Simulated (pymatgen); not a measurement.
# X-ray and neutron powder patterns of Ca₁₉In₈N₇

Ca₁₉In₈N₇ in the cubic space group Fm3̄m; a = 14.704 Å (computed by DFT). The two patterns below are simulations from the same structure, for Co Kα radiation (1.7903 Å) and neutrons of 1.909 Å (without magnetic scattering). The axis Q = 4π sin θ/λ doesn’t depend on the wavelength, so lines of the same planes stand at the same place.

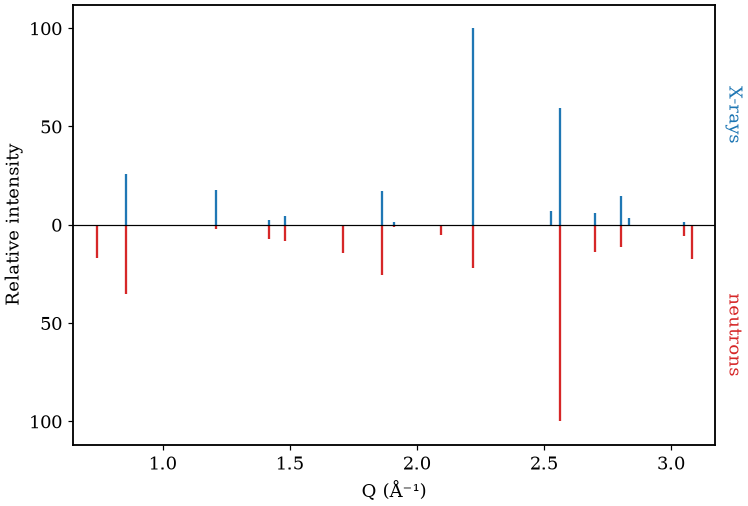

In the range that both cover, (333) (d = 2.830 Å) is the strongest line with X-rays and (600) (d = 2.451 Å) with neutrons. (600) goes from 59 % with X-rays to 100 % with neutrons. (333) goes from 100 % with X-rays to 22 % with neutrons. X-rays scatter from electrons, so In with 49 of them outweighs N with 7, and the atoms' scattering falls off towards high Q. Neutrons scatter from nuclei, without such a fall-off, and with scattering lengths that have nothing to do with the number of electrons: 4.1 fm for In, 4.7 fm for Ca and 9.4 fm for N. The X-ray pattern was computed with B factors of 0.3 to 0.6 Å², the neutron pattern with B factors of 0.7 to 1.2 Å². Both patterns are scaled to their strongest line in the range shown; lines under about 1 % are missing. Whether Ca₁₉In₈N₇ takes this structure at room conditions isn't tested here.

Measured cost of the runs behind these results (pymatgen, Ca19In8N7), all on 1 thread of Intel Xeon 6975P-C (Granite Rapids), shared host:

| run | wall time |
| --- | --- |
| X-ray powder pattern | 1 s |
| neutron powder pattern | 1.1 s |
